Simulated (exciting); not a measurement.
```
Hf Mo
1.0
     1.87175    2.76916    0.00000
    -4.09684    2.76916    0.00000
     0.00000    0.00000    4.44701
Hf Mo
2 2
Cartesian
  0.0000 0.0000 0.0000
  -1.1125 2.7692 0.0000
  -2.0484 1.3846 2.2235
  0.9359 1.3846 2.2235
```

Space group Cmmm; a structure from a database of computed crystals, not necessarily the ambient phase.

All numbers below come from Kohn-Sham DFT of a periodic cell, PBE, all-electron LAPW+lo, shipped species files (exciting).

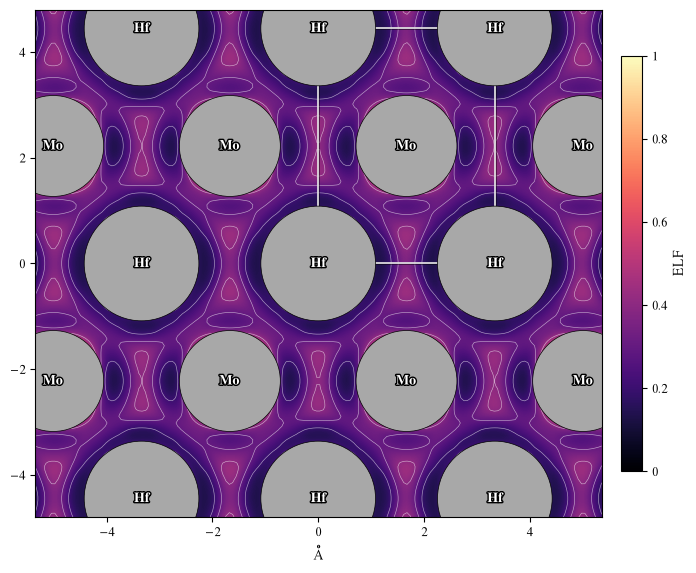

HfMo. ELF on the (010) plane of the conventional cell. Grey discs cover the atomic cores.

The calculation treats all electrons.

> Describe what can be read from this map.

The plane passes through Hf and Mo nuclei. Hf–Mo (2.78 Å): the ELF is about 0.25 at the midpoint; no localised pair shows between them.

Cost: the PBE single point behind this (2 atoms in its input) took 4.5 min (wall time) on one thread of Arm Neoverse V2. Launch command: `OMP_NUM_THREADS=1 exciting_smp`. The host was shared with other jobs, which can slow a run.
